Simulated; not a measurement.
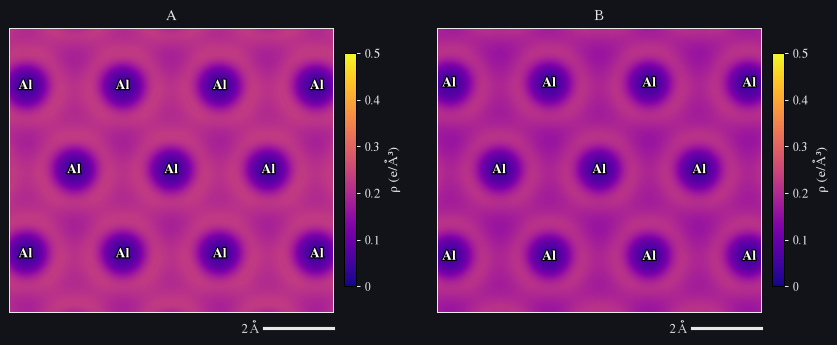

Al. The valence electron density of two cells that differ in size and shape, on the (001) plane of each (indices in the axes of the calculation cell), at one length scale and on one colour scale: B has 17.3 Å³ an atom and A 16.1.

Theory: DFT LDA, scalar-relativistic, plane waves, PAW.

In a PAW calculation such maps are meaningful between the atoms, not at the nuclei.

The larger cell:

```
Al
1.0
     2.88650    0.00000    0.00000
    -1.44325    2.49978    0.00000
     0.00000    0.00000    4.80340
Al
2
Cartesian
  1.4433 0.8333 3.6025
  0.0000 1.6665 1.2008
```

The smaller cell: a = 2.802 Å, b = 2.802 Å, c = 4.745 Å, α = 90.00°, β = 90.00°, γ = 120.00°.

**What changes from the larger cell to the smaller?**

From the larger cell to the smaller, Al–Al goes from 2.89 to 2.80 Å, and the density at its midpoint from 0.19 to 0.21 e/Å³; the pressure goes from −6 to −0.9 GPa.

PAW datasets: the set soft_1.

Run times: of two timed runs behind this (LDA single point; inputs of 2 atoms), the shorter took 3 s of wall time and the longer 4.1 s, on one thread of Arm Neoverse V2. The hosts were shared with other jobs. The program was a development build.
